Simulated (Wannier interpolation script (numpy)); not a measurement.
# Spin Hall conductivity of TiAu

TiAu (space group P4/nmm, No. 129); a = 3.322 Å and c = 6.103 Å. Bands with spin–orbit coupling from PBE in Quantum ESPRESSO were turned into Wannier functions on 4 × 4 × 3 k-points and interpolated to 48 × 48 × 36 for the sum, with Fermi occupations at 300 K. σ^z_xy is the flow along x of spin along z, driven by a field along y. Values are in (ħ/e) S/cm and double in the other common unit, ħ/2e. Here x lies along a and z along c.

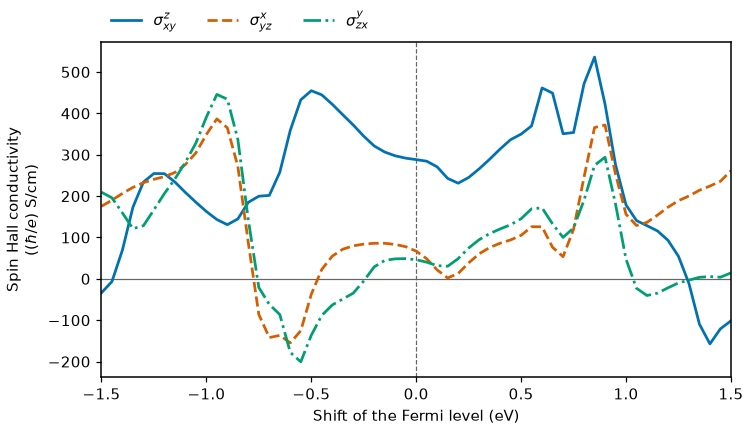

The component σ^z_xy of the neutral crystal, at zero shift, is 288 (ħ/e) S/cm. Within 0.1 eV to either side it stays between 271 and 297 (ħ/e) S/cm. σ^z_xy changes sign at about −1.45 and +1.30 eV. σ^z_xy lies farthest from zero at +0.85 eV, with 536 (ħ/e) S/cm. The unnamed code, with its own potentials, gives 291 (ħ/e) S/cm for the same cell (σ^z_xy). Small kinks in the curve can come from the finite mesh. The other components shown are σ^x_yz = 67 and σ^y_zx = 46 (ħ/e) S/cm at the Fermi level, so the response depends on how spin and current lie to the crystal axes. The horizontal axis shifts the Fermi level through fixed bands, a rough stand-in for doping or alloying. Impurity scattering (skew scattering, side jump) isn't included. The run says nothing on whether this crystal structure is the stable one.

Unless a measurement is named, the values are calculated.

Wall times in the study that this comes from, which may hold more runs than are used here (PBE, spin-orbit, TiAu, 4 atoms, cutoff 857.2 eV), on shared hosts:

| program | run | k-mesh | hardware | wall time |
| --- | --- | --- | --- | --- |
| Quantum ESPRESSO's pw.x | SCF | 5×5×3 | 4 MPI ranks of Arm Neoverse V1 | 51 s |
| Quantum ESPRESSO's pw.x | states at fixed density | 4×4×3 | 4 MPI ranks of Arm Neoverse V1 | 5.5 min |
| Wannier interpolation script | sums over meshes up to 48×48×36 | 4×4×3 | 4 threads of Arm Neoverse V1 | 82 s |

Each time is that of one step. Some steps read the files of earlier runs, which need not all be listed here.
